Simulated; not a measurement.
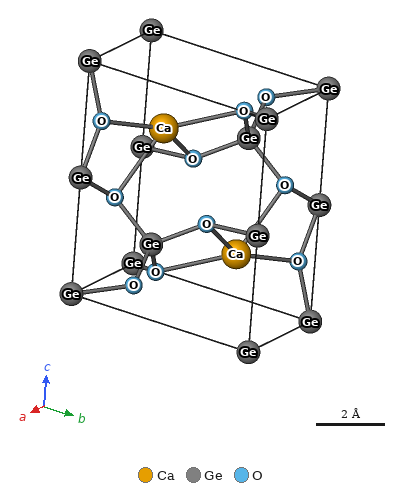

**Figure 1.** The input geometry (ball-and-stick view of the cell of the calculation, seen slightly off an axis).

# Run report: CaGe2O5, field-gradient calculation

The run: field-gradient calculation of CaGe2O5 (C2/c, 16 atoms in the cell). Method and program: DFT, r2SCAN, plane-wave PAW, default files, scalar-relativistic, frozen cores, no spin polarisation.

The structure derives from a Materials Project entry. It belongs to a series of runs on one base structure; here: functional r2SCAN. Figures and captions count atoms from 1; the log counts them from 0 in places.

Input file:
```yaml
crystal:
  lattice:
    - [3.2817101548, -4.4030153, 0.0]
    - [3.2817101548, 4.4030153, 0.0]
    - [-2.7156325054, 0.0, 6.3385436992]
  atoms:
    - { symbol: Ca, position: [0.67097702, 0.32902298, 0.75] }
    - { symbol: Ca, position: [0.32902298, 0.67097702, 0.25] }
    - { symbol: Ge, position: [0.68491063, 0.31508937, 0.25] }
    - { symbol: Ge, position: [0.31508937, 0.68491063, 0.75] }
    - { symbol: Ge, position: [0.0, 0.0, 0.0] }
    - { symbol: Ge, position: [0.0, 0.0, 0.5] }
    - { symbol: O, position: [0.09686071, 0.69292402, 0.89876228] }
    - { symbol: O, position: [0.30707598, 0.90313929, 0.60123772] }
    - { symbol: O, position: [0.90313929, 0.30707598, 0.10123772] }
    - { symbol: O, position: [0.69292402, 0.09686071, 0.39876228] }
    - { symbol: O, position: [0.36636046, 0.24676867, 0.07341643] }
    - { symbol: O, position: [0.75323133, 0.63363954, 0.42658357] }
    - { symbol: O, position: [0.93133507, 0.06866493, 0.75] }
    - { symbol: O, position: [0.06866493, 0.93133507, 0.25] }
    - { symbol: O, position: [0.24676867, 0.36636046, 0.57341643] }
    - { symbol: O, position: [0.63363954, 0.75323133, 0.92658357] }
kpoints:
  mp_grid: { grid: [5, 5, 4] }
scf:
  occupations: { method: fermi_dirac, width: 0.02 }
hamiltonian:
  xc: r2scan
  pseudopotentials: { kind: paw, frozen_core: stored }
output:
  forces: true
  stress: true
  populations: true
  efg: { quadrupole_moments_barn: { Ca: -0.0408, Ge: -0.196, O: -0.02558 } }
```

Machine: 1 thread of AMD EPYC (Zen 5), 64 GiB of memory available, shared host.

Run as:
```bash
dft run input.yaml --threads 1 --pin off --max-ram 3072MiB --backend cpu --events-out ev --progress --plain --runs-dir out
```

What the program printed:
```
Engine: dft, x86_64-unknown-linux-gnu
Pseudopotentials: kind: paw
Pseudopotential: Ca, paw, valence charge 10, recommended cutoff 500 eV (meta_gga), Ca.paw
Pseudopotential: Ge, paw, valence charge 14, recommended cutoff 500 eV (meta_gga), Ge.paw
Pseudopotential: O, paw, valence charge 6, recommended cutoff 500 eV (meta_gga), O.paw
Functional definition: r2SCAN
  parameter k0 = 0.174
  parameter k1 = 0.065
  parameter a1 = 4.9479
  exchange = r2scan_x(k0 = k0, k1 = k1, a1 = a1)
  correlation = r2scan_c
Crystal: 16 atoms, lattice volume = 183.177 Å³
Basis set: ecut = 500 eV, 4621 PW (Γ), exchange–correlation on 180×180×216 points (64 copies of the dense FFT grid, shifted against one another)
Bands: 84, of which v1, the nominal top of the filled ones, is band 68 counted from 1 (67 counted from 0)
Symmetry: 4 space group operations
Space group: C2/c (ITA 15), of the structure as read, at distance tolerance 5.7e-5 Å
k-points: 33 of 100
Non-local potential: Ca, projectors of the file, l = 0: 3, l = 1: 2, l = 2: 2
Non-local potential: Ge, projectors of the file, l = 0: 2, l = 1: 2, l = 2: 3, l = 3: 1
Non-local potential: O, projectors of the file, l = 0: 2, l = 1: 2, l = 2: 1
PAW form: soft (Blöchl's): semilocal exchange-correlation on the pseudo side does not see the compensation charge
PAW frozen core: Ca, as the file was generated: the input asks for it (`frozen_core: stored`)
PAW frozen core: Ge, as the file was generated: the input asks for it (`frozen_core: stored`)
PAW frozen core: O, as the file was generated: the input asks for it (`frozen_core: stored`)
PAW one-centre angular grid: Ca, 302 points (default); XC on 160 Gauss nodes
PAW one-centre angular grid: Ge, 590 points (default); XC on 160 Gauss nodes
PAW one-centre angular grid: O, 302 points (default); XC on 160 Gauss nodes
Initial density: superposition of atomic densities (neutral atoms: chi_scale 0, normalization atom), corrected by the library's trained network
Initial wavefunctions: pseudopotential atomic-orbital guess
Functional: x = r2scan, c = r2scan; τ floored in thin density (d = 2e-4 eV/Å³)
SCF iter   1: F=—  HF=-26551.014773 eV  |F-HF|=—  |Δ(HF+E_count)|=         —  Δρ=9.99e-3  dr2=1.22e-1  dr2_τ=7.71e-1  ethr=1.77e-3  ⟨swp⟩=7.2  Hψ=11625  notcnv=0  defer=165
preconditioner: auto → Resta (q_TF=auto, 2.596 Å⁻¹)  ε∞=3.2  [insulator: Δε(μ)=3.452 eV  Ē_g=21.420 eV  σ=0.020 eV  W_gap=1.00  n_scr=52 (ndim 8)  ℏωp=31.5 eV  f_vac=0.032  D(μ)=0.00/eV (n_scr^D=0)  ε∞_Penn≈3.2]
SCF iter   2: F=—  HF=-26551.349424 eV  |F-HF|=—  |Δ(HF+E_count)|=   3.35e-1  Δρ=5.42e-3  dr2=3.06e-2  dr2_τ=2.18e-3  ethr=9.00e-5  ⟨swp⟩=3.0  Hψ=5736  notcnv=0  defer=344
SCF iter   3: F=—  HF=-26551.348814 eV  |F-HF|=—  |Δ(HF+E_count)|=   6.10e-4  Δρ=1.86e-3  dr2=2.36e-3  dr2_τ=2.50e-4  ethr=2.25e-5  ⟨swp⟩=2.2  Hψ=3609  notcnv=0  defer=344
SCF iter   4: F=—  HF=-26551.348856 eV  |F-HF|=—  |Δ(HF+E_count)|=   4.21e-5  Δρ=4.57e-4  dr2=4.00e-4  dr2_τ=7.11e-5  ethr=1.74e-6  ⟨swp⟩=2.0  Hψ=4717  notcnv=0  defer=344
SCF iter   5: F=—  HF=-26551.348772 eV  |F-HF|=—  |Δ(HF+E_count)|=   8.44e-5  Δρ=1.28e-4  dr2=1.62e-5  dr2_τ=2.83e-6  ethr=2.94e-7  ⟨swp⟩=2.0  Hψ=4606  notcnv=0  defer=344
SCF iter   6: F=—  HF=-26551.348767 eV  |F-HF|=—  |Δ(HF+E_count)|=   4.42e-6  Δρ=4.16e-5  dr2=2.31e-6  dr2_τ=3.70e-7  ethr=1.19e-8  ⟨swp⟩=2.0  Hψ=4447  notcnv=0  defer=344
SCF iter   7: F=—  HF=-26551.348767 eV  |F-HF|=—  |Δ(HF+E_count)|=   1.31e-7  Δρ=1.44e-5  dr2=2.68e-7  dr2_τ=4.52e-8  ethr=1.70e-9  ⟨swp⟩=2.6  Hψ=4289  notcnv=0  defer=344
SCF iter   8: F=-26551.348767 eV  HF=-26551.348767 eV  |F-HF|=2.33e-9  |Δ(HF+E_count)|=   4.98e-8  Δρ=3.07e-6  dr2=1.80e-8  dr2_τ=1.17e-9  ethr=7.35e-11  ⟨swp⟩=11.8  Hψ=13063  notcnv=0
SCF 1 converged in 8 iterations: F = -26551.348767 eV  dr2 = 1.80e-8
  greatest PAW one-centre occupation: 0.999 electrons in one spin orbital (limit 2), on the Ge atom at site 4 (counted from 0), in its partial waves of l = 2
SCF converged after 8 iterations
Free energy (F): -26551.348767 eV
Harris-Foulkes:  -26551.348767 eV  (|F-HF|=2.33e-9)
Internal energy: -26551.348767 eV  (E = F + TS)
E sigma→0 (E₀):  -26551.348767 eV
Fermi energy:    9.258838 eV
--- Per-component energies (eV) ---
  E_band       = -890.353141
  E_kinetic    = 2778.720420
  E_local      = -14342.614801  (includes V_loc(G=0)·N_el)
  E_nonlocal   = 2306.900310
  E_hartree    = 5911.718806
  E_xc         = -1285.008894
  E_vxc        = -1718.599209  (∫ρ·V_xc dr)
  E_paw        = -11495.453474  (= ΣΔE_a)
  E_vpaw       = -1844.644152  (= ΣTr[D̂ρ^β])
  E_aug_tail   = 0.010650  (compensation charges beyond the density's cutoff)
  E_vtau       = 106.429750  (kinetic-family band-sum trace: ∫τ·v_τ [+ j·A + Jᵃ·Aᵃ] dr)
  E_ewald      = -10425.621785
  E_smearing   = -0.000000  (= −TS)
  E_closure    = -0.000000  (closes the sum)
  Σ components = -26551.348767   (vs F -26551.348767, Δ=0.00e0)
--- Forces (eV/Å), atoms counted from 1 ---
  atom   1  Ca    -0.00000000    -0.02076131    -0.00000000
  atom   2  Ca     0.00000000     0.02076131     0.00000000
  atom   3  Ge     0.00000000     0.01070474     0.00000000
  atom   4  Ge    -0.00000000    -0.01070474    -0.00000000
  atom   5  Ge    -0.00000000     0.00000000     0.00000000
  atom   6  Ge     0.00000000    -0.00000000     0.00000000
  atom   7  O      0.04314942    -0.03015528    -0.04685181
  atom   8  O     -0.04314942    -0.03015528     0.04685181
  atom   9  O     -0.04314942     0.03015528     0.04685181
  atom  10  O      0.04314942     0.03015528    -0.04685181
  atom  11  O      0.02841677    -0.04654434     0.06220891
  atom  12  O     -0.02841677    -0.04654434    -0.06220891
  atom  13  O      0.00000000     0.01089244    -0.00000000
  atom  14  O      0.00000000    -0.01089244     0.00000000
  atom  15  O      0.02841677     0.04654434     0.06220891
  atom  16  O     -0.02841677     0.04654434    -0.06220891
  max |Σ_I F_I| component: 6.94e-18 eV/Å
--- Stress (GPa, compression-positive) ---
       -0.722587       0.000000       0.012281
        0.000000      -1.149410       0.000000
        0.012279       0.000000      -0.950209
  P = ⅓ Tr σ = -0.9407 GPa (-9.407 kbar)
--- PAW observables at the nuclei: V_zz in 10²¹ V/m², potentials from the cell's mean, atoms counted from 1 ---
  atom   1  Ca V_zz =    +5.319516   η = 0.1927   by run symmetry: allowed   C_q = -5.2479 MHz
            electrostatic potential = -2216.736334 V   contact ρ = none
  atom   2  Ca V_zz =    +5.319516   η = 0.1927   by run symmetry: allowed   C_q = -5.2479 MHz
            electrostatic potential = -2216.736334 V   contact ρ = none
  atom   3  Ge V_zz =    -2.139415   η = 0.9605   by run symmetry: allowed   C_q = +10.1392 MHz
            electrostatic potential = -4322.240676 V   contact ρ = none
  atom   4  Ge V_zz =    -2.139415   η = 0.9605   by run symmetry: allowed   C_q = +10.1392 MHz
            electrostatic potential = -4322.240676 V   contact ρ = none
  atom   5  Ge V_zz =    -9.207416   η = 0.0955   by run symmetry: allowed   C_q = +43.6363 MHz
            electrostatic potential = -4321.925350 V   contact ρ = none
  atom   6  Ge V_zz =    -9.207416   η = 0.0955   by run symmetry: allowed   C_q = +43.6363 MHz
            electrostatic potential = -4321.925350 V   contact ρ = none
  atom   7  O  V_zz =   +10.079797   η = 0.4097   by run symmetry: allowed   C_q = -6.2346 MHz
            electrostatic potential = -623.978894 V   contact ρ = none
  atom   8  O  V_zz =   +10.079797   η = 0.4097   by run symmetry: allowed   C_q = -6.2346 MHz
            electrostatic potential = -623.978894 V   contact ρ = none
  atom   9  O  V_zz =   +10.079797   η = 0.4097   by run symmetry: allowed   C_q = -6.2346 MHz
            electrostatic potential = -623.978894 V   contact ρ = none
  atom  10  O  V_zz =   +10.079797   η = 0.4097   by run symmetry: allowed   C_q = -6.2346 MHz
            electrostatic potential = -623.978894 V   contact ρ = none
  atom  11  O  V_zz =   +11.065931   η = 0.3523   by run symmetry: allowed   C_q = -6.8445 MHz
            electrostatic potential = -624.253008 V   contact ρ = none
  atom  12  O  V_zz =   +11.065931   η = 0.3523   by run symmetry: allowed   C_q = -6.8445 MHz
            electrostatic potential = -624.253008 V   contact ρ = none
  atom  13  O  V_zz =   +12.933585   η = 0.5091   by run symmetry: allowed   C_q = -7.9997 MHz
            electrostatic potential = -624.959982 V   contact ρ = none
  atom  14  O  V_zz =   +12.933585   η = 0.5091   by run symmetry: allowed   C_q = -7.9997 MHz
            electrostatic potential = -624.959982 V   contact ρ = none
  atom  15  O  V_zz =   +11.065931   η = 0.3523   by run symmetry: allowed   C_q = -6.8445 MHz
            electrostatic potential = -624.253008 V   contact ρ = none
  atom  16  O  V_zz =   +11.065931   η = 0.3523   by run symmetry: allowed   C_q = -6.8445 MHz
            electrostatic potential = -624.253008 V   contact ρ = none
--- Band table (eV; the first three rows and the last of 33) ---
  k-point 0: bands = ["-31.7547", "-31.7472", "-16.9725", "-16.9386", "-16.9115", "-16.8730", "-16.8598", "-16.8381", "-16.8275", "-16.6945", "-16.6849", "-16.6502", "-16.5799", "-16.5767", "-16.5569", "-16.5524", "-16.5311", "-16.5253", "-16.4997", "-16.4995", "-16.4789", "-16.4760", "-12.8482", "-12.5036", "-12.4111", "-12.3074", "-12.1834", "-12.0448", "-11.9290", "-11.6165", "-10.6222", "-10.5776", "-10.4141", "-10.2138", "-10.1552", "-9.9919", "-9.8930", "-9.5149", "-1.3149", "-0.9901", "-0.4924", "1.4390", "1.9726", "2.2765", "2.6378", "3.0672", "3.0840", "3.9597", "3.9720", "4.4689", "4.6201", "4.6727", "4.7610", "5.4902", "5.5512", "5.7575", "5.8048", "5.8065", "5.9309", "6.0913", "6.3041", "6.3057", "6.5565", "6.6718", "6.6784", "6.7063", "7.1579", "7.5221", "10.9577", "13.4862", "14.2023", "14.7041", "14.8335", "15.1402", "15.3089", "15.4691", "15.6089", "16.0842", "16.2789", "16.4653", "16.4916", "16.6676", "17.0891", "17.4059"]
  k-point 1: bands = ["-31.7536", "-31.7483", "-16.9684", "-16.9448", "-16.8885", "-16.8658", "-16.8596", "-16.8427", "-16.8192", "-16.6926", "-16.6867", "-16.6839", "-16.5798", "-16.5780", "-16.5558", "-16.5528", "-16.5301", "-16.5259", "-16.4988", "-16.4981", "-16.4806", "-16.4778", "-12.8081", "-12.5563", "-12.4071", "-12.3350", "-12.1453", "-12.0728", "-11.8779", "-11.6134", "-10.8118", "-10.5408", "-10.4803", "-10.2770", "-9.9696", "-9.9669", "-9.8234", "-9.4860", "-1.6198", "-1.3468", "0.0250", "1.4519", "2.1558", "2.4748", "2.5766", "2.9628", "3.1884", "3.5790", "4.1993", "4.6078", "4.6500", "4.8263", "4.8545", "5.4608", "5.5354", "5.6276", "5.8178", "5.8380", "5.9435", "6.0792", "6.1480", "6.3405", "6.4670", "6.5259", "6.6352", "6.7604", "7.0129", "7.3513", "11.5448", "13.5144", "13.9498", "14.2873", "14.8636", "15.1210", "15.4916", "15.6321", "15.7053", "15.7333", "16.1803", "16.3837", "16.5929", "16.9296", "17.2578", "17.3155"]
  k-point 2: bands = ["-31.7510", "-31.7510", "-16.9576", "-16.9576", "-16.8644", "-16.8644", "-16.8523", "-16.8523", "-16.7642", "-16.7642", "-16.6887", "-16.6887", "-16.5793", "-16.5793", "-16.5541", "-16.5541", "-16.5278", "-16.5278", "-16.4971", "-16.4971", "-16.4811", "-16.4811", "-12.6918", "-12.6918", "-12.3804", "-12.3804", "-12.1000", "-12.1000", "-11.7322", "-11.7322", "-10.7623", "-10.7623", "-10.3857", "-10.3857", "-9.9460", "-9.9460", "-9.5593", "-9.5593", "-1.7216", "-1.7216", "0.8076", "0.8076", "2.5843", "2.5843", "2.7753", "2.7753", "3.3268", "3.3268", "4.4112", "4.4112", "4.8559", "4.8559", "5.2572", "5.2572", "5.4464", "5.4464", "5.7414", "5.7414", "6.0067", "6.0067", "6.1877", "6.1877", "6.4073", "6.4073", "6.7599", "6.7599", "7.0751", "7.0751", "12.6585", "12.6585", "14.0295", "14.0295", "14.9810", "14.9810", "15.4348", "15.4348", "15.9380", "15.9380", "16.1928", "16.1928", "16.7410", "16.7410", "17.2324", "17.2324"]
  k-point 32: bands = ["-31.7508", "-31.7508", "-16.9300", "-16.9300", "-16.8899", "-16.8899", "-16.8431", "-16.8431", "-16.7573", "-16.7573", "-16.7132", "-16.7132", "-16.5809", "-16.5809", "-16.5527", "-16.5527", "-16.5266", "-16.5266", "-16.4976", "-16.4976", "-16.4812", "-16.4812", "-12.6662", "-12.6662", "-12.2940", "-12.2940", "-12.1377", "-12.1377", "-11.5285", "-11.5285", "-10.9614", "-10.9614", "-10.4309", "-10.4309", "-10.1484", "-10.1484", "-9.5555", "-9.5555", "-0.6236", "-0.6236", "0.6346", "0.6346", "2.2831", "2.2831", "2.7208", "2.7208", "3.6053", "3.6053", "3.8603", "3.8603", "4.6971", "4.6971", "5.0385", "5.0385", "5.3825", "5.3825", "5.5908", "5.5908", "5.7729", "5.7729", "6.1058", "6.1058", "6.3829", "6.3829", "6.6722", "6.6722", "7.1486", "7.1486", "13.6105", "13.6105", "14.2327", "14.2327", "15.1193", "15.1193", "15.2726", "15.2726", "15.9016", "15.9016", "16.2585", "16.2585", "16.8696", "16.8696", "17.2310", "17.2310"]
--- Löwdin populations: 16 sites ---
  site symbol       q [e]
     0     Ca      8.2300
     1     Ca      8.2300
     2     Ge     12.4811
     3     Ge     12.4811
     4     Ge     12.4456
     5     Ge     12.4456
     6      O      6.8815
     7      O      6.8815
     8      O      6.8815
     9      O      6.8815
    10      O      6.8682
    11      O      6.8682
    12      O      6.8723
    13      O      6.8723
    14      O      6.8682
    15      O      6.8682
  spilling = 0.006935 (of n_electrons = 136.000000)
```

File populations.tsv:
```
# site	symbol	l	j	q
# orbitals = lowdin
# n_electrons = 136.000000
# spilling = 0.006935
0	Ca	0_3S	-	1.983881
0	Ca	0_4S	-	0.258843
0	Ca	1_3P	-	5.987244
1	Ca	0_3S	-	1.983881
1	Ca	0_4S	-	0.258843
1	Ca	1_3P	-	5.987244
2	Ge	0_4S	-	0.864841
2	Ge	1_4P	-	1.621358
2	Ge	2_3D	-	9.994921
3	Ge	0_4S	-	0.864841
3	Ge	1_4P	-	1.621358
3	Ge	2_3D	-	9.994921
4	Ge	0_4S	-	0.851061
4	Ge	1_4P	-	1.597138
4	Ge	2_3D	-	9.997372
5	Ge	0_4S	-	0.851061
5	Ge	1_4P	-	1.597138
5	Ge	2_3D	-	9.997372
6	O	0_2S	-	1.725011
6	O	1_2P	-	5.156523
7	O	0_2S	-	1.725011
7	O	1_2P	-	5.156523
8	O	0_2S	-	1.725011
8	O	1_2P	-	5.156523
9	O	0_2S	-	1.725011
9	O	1_2P	-	5.156523
10	O	0_2S	-	1.723505
10	O	1_2P	-	5.144680
11	O	0_2S	-	1.723505
11	O	1_2P	-	5.144680
12	O	0_2S	-	1.707635
12	O	1_2P	-	5.164660
13	O	0_2S	-	1.707635
13	O	1_2P	-	5.164660
14	O	0_2S	-	1.723505
14	O	1_2P	-	5.144680
15	O	0_2S	-	1.723505
15	O	1_2P	-	5.144680
```

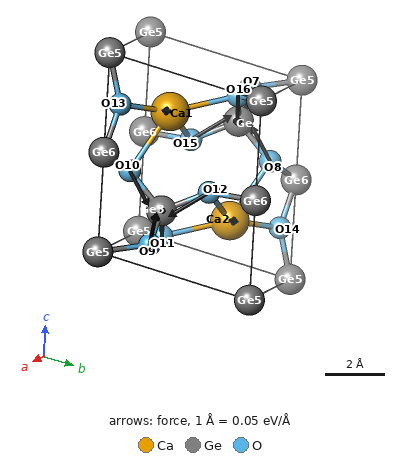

**Figure 2.** Forces on the atoms as black arrows (ball-and-stick view of the cell of the calculation, seen slightly off an axis; atoms are numbered from 1 in the order of the input). The largest act on O11, O12, O15, O16 (0.08 eV/Å); O7, O8, O9, O10 (0.07 eV/Å). The geometry is not a stationary point of this energy.

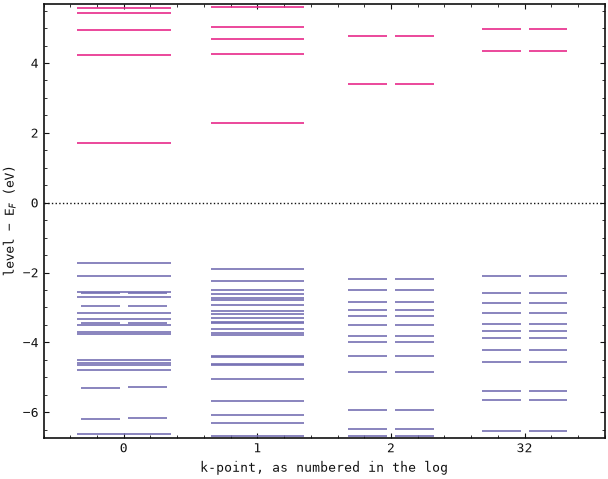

**Figure 3.** Kohn–Sham levels near the Fermi level (dotted) at the few k-points that the log prints; levels within 0.02 eV of each other stand side by side. Among these points the highest filled and lowest empty levels are 3.44 eV apart, which is the gap on the mesh.

Results in brief:

```csv
quantity,value
outcome,converged
space group (tolerance 0.01 Å),C2/c (15)
electrons treated,136
free energy,−26551.3488 eV
Fermi energy,9.259 eV
gap on the k-point mesh,3.43 eV
pressure,−0.94 GPa
field gradient V_zz (10²¹ V/m²),"Ca 5.32, Ca 5.32, Ge −2.14, Ge −2.14, Ge −9.21, Ge −9.21, O 10.08, O 10.08 (the first 8 of 16 sites)"
"largest force (length of the vector), held atoms and coordinates included",0.083 eV/Å
wall time,23 s
peak memory,1.2 GiB
```
